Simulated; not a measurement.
EuLu2Al16BiRh4Si8: single-point calculation (part 1 of 2)

The run: single-point calculation of EuLu2Al16BiRh4Si8 (32 atoms in the cell). Method and program: DFT PBE, scalar-relativistic, plane waves, PAW, spin-polarised.

The structure derives from an entry of the Crystallography Open Database. It belongs to a series of runs on one base structure; here: search for the state of the open shells. Figures and captions count atoms from 1; the log counts them from 0 in places.

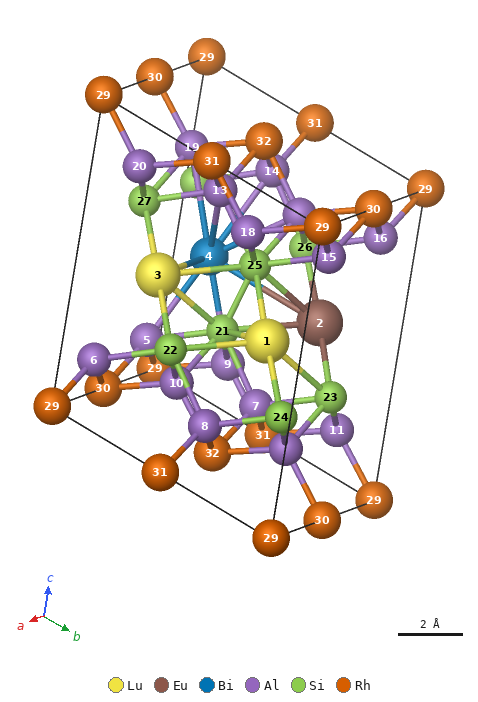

The structure as given in the input (ball-and-stick view of the cell of the calculation, seen slightly off an axis; atoms are numbered from 1 in the order of the input). An atom can appear more than once, as a periodic image.

## The input
```yaml
crystal:
  lattice:
    - [0.0, -8.3122720602, 0.0]
    - [8.3122720602, 0.0, 0.0]
    - [-4.15613603, 4.15613603, 8.2832360074]
  atoms:
    - { symbol: Lu, position: [0.7525343135, 0.7498417068, 0.4997540278] }
    - { symbol: Eu, position: [0.2486711737, 0.7538437634, 0.498766458], spin: 6.0 }
    - { symbol: Lu, position: [0.7496727004, 0.2510355318, 0.5001093185] }
    - { symbol: Bi, position: [0.2505375442, 0.2503634431, 0.4994274162] }
    - { symbol: Al, position: [0.3328177793, 0.0816291969, 0.169805942] }
    - { symbol: Al, position: [0.8335961713, 0.0775147364, 0.165432286] }
    - { symbol: Al, position: [0.3330936323, 0.5812112512, 0.1688265989] }
    - { symbol: Al, position: [0.8312702905, 0.5820910293, 0.166362079] }
    - { symbol: Al, position: [0.081059975, 0.3329148094, 0.1687468989] }
    - { symbol: Al, position: [0.5852517796, 0.3362339262, 0.1707916207] }
    - { symbol: Al, position: [0.085985674, 0.8342418398, 0.1685126488] }
    - { symbol: Al, position: [0.588324182, 0.8366000343, 0.1705880923] }
    - { symbol: Al, position: [0.6591470407, 0.4152343797, 0.8309799659] }
    - { symbol: Al, position: [0.1643495952, 0.4186748065, 0.8351157272] }
    - { symbol: Al, position: [0.6643249703, 0.9137380432, 0.8290712522] }
    - { symbol: Al, position: [0.1605836968, 0.9135180982, 0.8288790496] }
    - { symbol: Al, position: [0.4179449461, 0.664609612, 0.8287039171] }
    - { symbol: Al, position: [0.9149654444, 0.6620398371, 0.8323384685] }
    - { symbol: Al, position: [0.4126673307, 0.1683493292, 0.8350118763] }
    - { symbol: Al, position: [0.9158023006, 0.1668855184, 0.8338860882] }
    - { symbol: Si, position: [0.4298343672, 0.4285146317, 0.3581456118] }
    - { symbol: Si, position: [0.9296684707, 0.4268313211, 0.3574072094] }
    - { symbol: Si, position: [0.428199314, 0.9230510134, 0.3532636739] }
    - { symbol: Si, position: [0.9276323495, 0.9320036243, 0.3544804642] }
    - { symbol: Si, position: [0.5693831666, 0.5748158375, 0.6467457515] }
    - { symbol: Si, position: [0.0677414094, 0.5695013314, 0.6408628307] }
    - { symbol: Si, position: [0.5680325144, 0.0705463883, 0.6395815896] }
    - { symbol: Si, position: [0.0757682395, 0.0744423113, 0.6414052097] }
    - { symbol: Rh, position: [0.0034788022, 0.0035395785, 0.005520982] }
    - { symbol: Rh, position: [0.5035175423, 0.0025279359, 0.0016412141] }
    - { symbol: Rh, position: [0.006121238, 0.4993757305, 0.0029281487] }
    - { symbol: Rh, position: [0.500750306, 0.4991132595, 0.005005401] }
basis:
  ecutwfc: 420
kpoints:
  mp_grid: { grid: [1, 1, 1], shift: [0.0, 0.0, 0.0] }
hamiltonian:
  xc: pbe
scf:
  occupations: { method: gaussian, width: 0.05 }
output:
  forces: true
  stress: true
  eigenvalues: true
  populations: true
  hubbard: { sites: [{ species: Eu, l: f }] }
magnetization:
  spin_polarized: true
```

Run as:
```bash
dft run input.yaml --threads 8 --pin off --max-ram 14336MiB --backend cpu --events-out ev --progress --plain --runs-dir out
```

## Log
```
Warning: where an SCF of this run starts from atoms to list the orders of its open shells, Eu (site 1, from 0) starts with 6.32 μB on its 4f shell, in the place of the 6.00 μB that the deck gives it: an open f shell starts with all that it can hold by Hund's first rule. To start from spheres of the given moment, type scf.initial_density.shell_occupations: []
Lu: projections on atomic orbitals take those of the free atom [Kr 4d10] 4f14 5s2 5p6 5d1 6s2, of charge +0.00 (hamiltonian.pseudopotentials.projection_atoms); the dataset's partial waves leave at most 5.1e-5 of an orbital's norm unspanned inside its sphere
Eu: projections on atomic orbitals take those of the free atom [Kr 4d10] 4f7 5s2 5p6 5d0 6s2, of charge +0.00 (hamiltonian.pseudopotentials.projection_atoms); the dataset's partial waves leave at most 1.0e-3 of an orbital's norm unspanned inside its sphere
Engine: dft, x86_64-unknown-linux-gnu
Pseudopotentials: kind: paw
Pseudopotential: Lu, paw, valence charge 25, recommended cutoff 420 eV (normal), Lu.paw
Pseudopotential: Eu, paw, valence charge 17, recommended cutoff 420 eV (normal), Eu.paw
Pseudopotential: Bi, paw, valence charge 15, recommended cutoff 420 eV (normal), Bi.paw
Pseudopotential: Al, paw, valence charge 3, recommended cutoff 420 eV (normal), Al.paw
Pseudopotential: Si, paw, valence charge 4, recommended cutoff 420 eV (normal), Si.paw
Pseudopotential: Rh, paw, valence charge 17, recommended cutoff 420 eV (normal), Rh.paw
Functional definition: PBE
  parameter kappa = 0.804
  parameter beta = 0.06672455060314922
  exchange = pbe_x(kappa = kappa, mu = beta*pi^2/3)
  correlation = pbe_c(beta = beta)
Crystal: 32 atoms, lattice volume = 572.321 Å³
Basis set: ecut = 420 eV, 11079 PW (Γ), exchange–correlation on 120×120×144 points (8 copies of the dense FFT grid, shifted against one another)
Bands: 150, of which v1, the nominal top of the filled ones, is band 115 counted from 1 (114 counted from 0)
Symmetry: 1 space group operations
Space group: P1 (ITA 1), of the structure as read, at distance tolerance 8.3e-5 Å
Magnetic group: BNS 1.1 (UNI 1), of the structure as read, at distance tolerance 8.3e-5 Å
k-points: 1
Non-local potential: Lu, projectors of the file, l = 0: 3, l = 1: 2, l = 2: 2, l = 3: 3
Non-local potential: Eu, projectors of the file, l = 0: 3, l = 1: 2, l = 2: 2, l = 3: 3
Non-local potential: Bi, projectors of the file, l = 0: 2, l = 1: 2, l = 2: 2, l = 3: 2
Non-local potential: Al, projectors of the file, l = 0: 2, l = 1: 2, l = 2: 1
Non-local potential: Si, projectors of the file, l = 0: 2, l = 1: 2, l = 2: 2
Non-local potential: Rh, projectors of the file, l = 0: 3, l = 1: 2, l = 2: 2, l = 3: 1
PAW form: soft (Blöchl's): semilocal exchange-correlation on the pseudo side does not see the compensation charge
PAW one-centre angular grid: Lu, 590 points (default); XC on 64 Gauss nodes
PAW one-centre angular grid: Eu, 590 points (default); XC on 64 Gauss nodes
PAW one-centre angular grid: Bi, 590 points (default); XC on 64 Gauss nodes
PAW one-centre angular grid: Al, 110 points (default); XC on 64 Gauss nodes
PAW one-centre angular grid: Si, 110 points (default); XC on 64 Gauss nodes
PAW one-centre angular grid: Rh, 590 points (default); XC on 64 Gauss nodes
Initial density: superposition of atomic densities (chi_scale 0.1, normalization cell, long waves kept (reshape's long-wave potential 0.31 eV rms))
Starting moments: Σ|m| = 6 μB on 1 of 32 sites
Initial wavefunctions: pseudopotential atomic-orbital guess
Functional: x = pbe(κ = 0.804, μ = 0.2195149727645171), c = pbe(β = 0.06672455060314922)
SCF iter   1: F=—  HF=-89981.717184 eV  |F-HF|=—  |Δ(HF+E_count)|=         —  Δρ=1.12e-1 (↑1.12e-1 ↓1.12e-1)  dr2=1.15e3  dr2_m=4.11e-1  M=6.848 μB ∫|m|=7.333 μB  β_m=0.30  ethr=3.10e-3  ⟨swp⟩=8.0  Hψ=1519  notcnv=0
Mixer restart at iter 1: flushing history
preconditioner: auto → Resta (q_TF=auto, 2.344 Å⁻¹)  ε∞=9.0  [insulator: Δε(μ)=0.077 eV  Ē_g=7.026 eV  σ=0.050 eV  W_gap=0.52  n_scr=122 (ndim 8)  ℏωp=19.9 eV  f_vac=0.000  D(μ)=34.34/eV (n_scr^D=324)  ε∞_Penn≈9.0]
spin=Collinear: Resta preconditioning applied to the charge; magnetization (m = ρ↑ − ρ↓) channel mixes plain (no charge-response kernel on spin).
SCF iter   2: F=—  HF=-89949.796889 eV  |F-HF|=—  |Δ(HF+E_count)|=    3.19e1  Δρ=4.27e-2 (↑4.27e-2 ↓4.27e-2)  dr2=7.32e1  dr2_m=9.78e-2  M=6.820 μB ∫|m|=7.381 μB  β_m=0.27  ethr=3.10e-3  ⟨swp⟩=6.0  Hψ=802  notcnv=0  defer=49
preconditioner: auto → Kerker (q_TF=auto, 2.344 Å⁻¹)  [metal: Δε(μ)=0.006 eV  Ē_g=7.521 eV  σ=0.050 eV  W_gap=0.06  n_scr=122 (ndim 8)  ℏωp=20.1 eV  f_vac=0.000  D(μ)=44.75/eV (n_scr^D=484)]
spin=Collinear: Kerker preconditioning applied to the charge; magnetization (m = ρ↑ − ρ↓) channel mixes plain (no charge-response kernel on spin).
SCF iter   3: F=—  HF=-89940.370193 eV  |F-HF|=—  |Δ(HF+E_count)|=    9.43e0  Δρ=2.27e-2 (↑2.27e-2 ↓2.23e-2)  dr2=2.06e1  dr2_m=9.21e-2  M=7.570 μB ∫|m|=7.842 μB  β_m=0.63  ethr=3.10e-3  ⟨swp⟩=4.0  Hψ=633  notcnv=0  defer=49
SCF iter   4: F=—  HF=-89937.930529 eV  |F-HF|=—  |Δ(HF+E_count)|=    2.44e0  Δρ=1.15e-2 (↑1.15e-2 ↓1.09e-2)  dr2=6.47e0  dr2_m=1.04e-2  M=8.030 μB ∫|m|=8.513 μB  β_m=0.59  ethr=3.10e-3  ⟨swp⟩=4.0  Hψ=701  notcnv=0  defer=49
SCF iter   5: F=—  HF=-89937.332011 eV  |F-HF|=—  |Δ(HF+E_count)|=   5.99e-1  Δρ=7.31e-3 (↑7.31e-3 ↓6.63e-3)  dr2=4.03e0  dr2_m=6.92e-3  M=8.198 μB ∫|m|=8.903 μB  β_m=0.52  ethr=2.81e-3  ⟨swp⟩=5.0  Hψ=782  notcnv=0  defer=49
SCF iter   6: F=—  HF=-89936.684263 eV  |F-HF|=—  |Δ(HF+E_count)|=   6.48e-1  Δρ=3.47e-3 (↑3.47e-3 ↓3.26e-3)  dr2=9.98e-1  dr2_m=1.52e-3  M=8.202 μB ∫|m|=9.031 μB  β_m=0.72  ethr=1.75e-3  ⟨swp⟩=4.0  Hψ=585  notcnv=0  defer=49
SCF iter   7: F=—  HF=-89936.621664 eV  |F-HF|=—  |Δ(HF+E_count)|=   6.26e-2  Δρ=2.99e-3 (↑2.99e-3 ↓2.88e-3)  dr2=5.81e-1  dr2_m=1.01e-3  M=8.131 μB ∫|m|=9.031 μB  β_m=0.68  ethr=4.34e-4  ⟨swp⟩=4.0  Hψ=615  notcnv=0  defer=49
SCF iter   8: F=—  HF=-89936.562562 eV  |F-HF|=—  |Δ(HF+E_count)|=   5.91e-2  Δρ=1.50e-3 (↑1.47e-3 ↓1.50e-3)  dr2=1.53e-1  dr2_m=4.23e-4  M=8.082 μB ∫|m|=8.967 μB  β_m=0.59  ethr=2.52e-4  ⟨swp⟩=3.0  Hψ=351  notcnv=0  defer=49
SCF iter   9: F=—  HF=-89936.551222 eV  |F-HF|=—  |Δ(HF+E_count)|=   1.13e-2  Δρ=5.01e-4 (↑5.01e-4 ↓4.85e-4)  dr2=1.71e-2  dr2_m=1.59e-4  M=8.061 μB ∫|m|=8.937 μB  β_m=0.52  ethr=6.65e-5  ⟨swp⟩=2.5  Hψ=481  notcnv=0  defer=49
SCF iter  10: F=—  HF=-89936.549044 eV  |F-HF|=—  |Δ(HF+E_count)|=   2.18e-3  Δρ=4.42e-4 (↑4.42e-4 ↓3.53e-4)  dr2=5.39e-3  dr2_m=1.12e-4  M=8.040 μB ∫|m|=8.897 μB  β_m=0.54  ethr=7.45e-6  ⟨swp⟩=2.0  Hψ=530  notcnv=0  defer=49
SCF iter  11: F=—  HF=-89936.548934 eV  |F-HF|=—  |Δ(HF+E_count)|=   1.09e-4  Δρ=1.61e-4 (↑1.61e-4 ↓1.08e-4)  dr2=9.03e-4  dr2_m=2.24e-5  M=8.039 μB ∫|m|=8.881 μB  β_m=0.75  ethr=2.34e-6  ⟨swp⟩=2.0  Hψ=526  notcnv=0  defer=49
SCF iter  12: F=—  HF=-89936.548985 eV  |F-HF|=—  |Δ(HF+E_count)|=   5.04e-5  Δρ=8.13e-5 (↑8.13e-5 ↓5.32e-5)  dr2=1.86e-4  dr2_m=5.38e-6  M=8.040 μB ∫|m|=8.873 μB  β_m=0.86  ethr=3.93e-7  ⟨swp⟩=3.0  Hψ=529  notcnv=0  defer=49
SCF iter  13: F=—  HF=-89936.548976 eV  |F-HF|=—  |Δ(HF+E_count)|=   8.52e-6  Δρ=5.40e-5 (↑5.40e-5 ↓3.71e-5)  dr2=4.89e-5  dr2_m=2.54e-6  M=8.041 μB ∫|m|=8.873 μB  β_m=0.73  ethr=8.10e-8  ⟨swp⟩=3.0  Hψ=620  notcnv=0  defer=49
SCF iter  14: F=—  HF=-89936.544844 eV  |F-HF|=—  |Δ(HF+E_count)|=   4.13e-3  Δρ=2.26e-5 (↑2.26e-5 ↓1.92e-5)  dr2=1.21e-5  dr2_m=4.62e-7  M=8.041 μB ∫|m|=8.873 μB  β_m=0.70  ethr=2.13e-8  ⟨swp⟩=3.0  Hψ=637  notcnv=0  defer=49
SCF iter  15: F=—  HF=-89936.544846 eV  |F-HF|=—  |Δ(HF+E_count)|=   1.85e-6  Δρ=8.93e-6 (↑8.93e-6 ↓7.11e-6)  dr2=1.36e-6  dr2_m=1.51e-7  M=8.040 μB ∫|m|=8.874 μB  β_m=0.79  ethr=5.28e-9  ⟨swp⟩=2.0  Hψ=503  notcnv=0  defer=49
SCF iter  16: F=—  HF=-89936.544848 eV  |F-HF|=—  |Δ(HF+E_count)|=   1.74e-6  Δρ=8.65e-6 (↑8.65e-6 ↓6.94e-6)  dr2=1.57e-6  dr2_m=6.61e-8  M=8.040 μB ∫|m|=8.875 μB  β_m=0.79  ethr=5.91e-10  ⟨swp⟩=3.0  Hψ=729  notcnv=0  defer=49
SCF iter  17: F=—  HF=-89936.544848 eV  |F-HF|=—  |Δ(HF+E_count)|=   3.66e-7  Δρ=4.19e-6 (↑4.19e-6 ↓2.45e-6)  dr2=2.33e-7  dr2_m=3.17e-8  M=8.040 μB ∫|m|=8.875 μB  β_m=0.89  ethr=5.91e-10  ⟨swp⟩=3.0  Hψ=577  notcnv=0  defer=49
SCF iter  18: F=—  HF=-89936.544848 eV  |F-HF|=—  |Δ(HF+E_count)|=   1.91e-7  Δρ=2.22e-6 (↑2.22e-6 ↓2.19e-6)  dr2=1.32e-7  dr2_m=6.11e-9  M=8.040 μB ∫|m|=8.875 μB  β_m=0.76  ethr=1.01e-10  ⟨swp⟩=3.0  Hψ=642  notcnv=0  defer=49
SCF iter  19: F=-89936.544848 eV  HF=-89936.544848 eV  |F-HF|=5.78e-8  |Δ(HF+E_count)|=   1.25e-8  Δρ=2.29e-6 (↑2.29e-6 ↓1.26e-6)  dr2=7.05e-8  dr2_m=6.95e-9  M=8.040 μB ∫|m|=8.875 μB  ethr=4.35e-11  ⟨swp⟩=18.0  Hψ=2962  notcnv=0
SCF 1 converged in 19 iterations: F = -89936.544848 eV  dr2 = 7.05e-8
  greatest PAW one-centre occupation: 1.000 electrons in one spin orbital (limit 2), on the Rh atom at site 30 (counted from 0), in its partial waves of l = 0
```

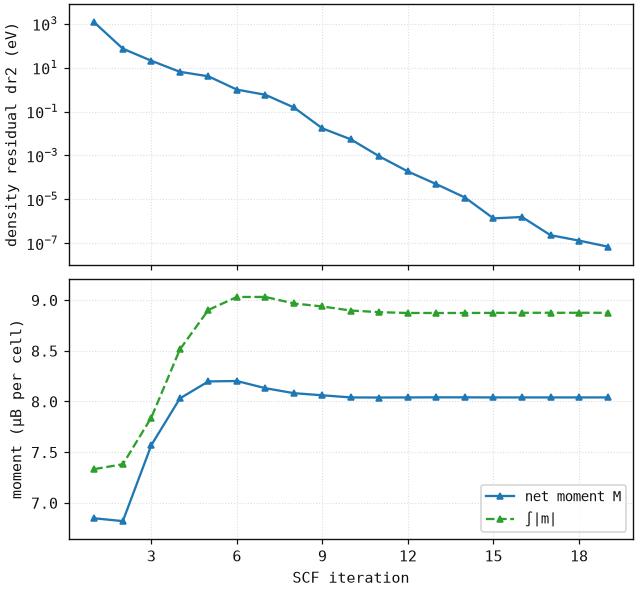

Convergence of the self-consistent field: density residual dr2 and magnetic moment against the SCF iteration. The residual falls almost steadily, with no more than small rises. The net moment goes from 6.8 to 8.0 μB per cell.

```
SCF converged after 19 iterations
Magnetization: 8.0403 μB (119.0201 up, 110.9799 down)
Absolute magnetization: 8.8912 μB (∫|ρ↑−ρ↓|, with the PAW one-centre terms)
Spin contamination: 0.4384 ħ² per cell (⟨S²⟩ above its minimum at these occupations)
```

Run time: the PBE single point behind this (32 atoms in its input) took 7.8 s (wall time) on 8 threads of AMD EPYC 7R43 (Zen 3), with a peak memory of 1.1 GiB. The host was shared, so the time is rough. The program was a development build.
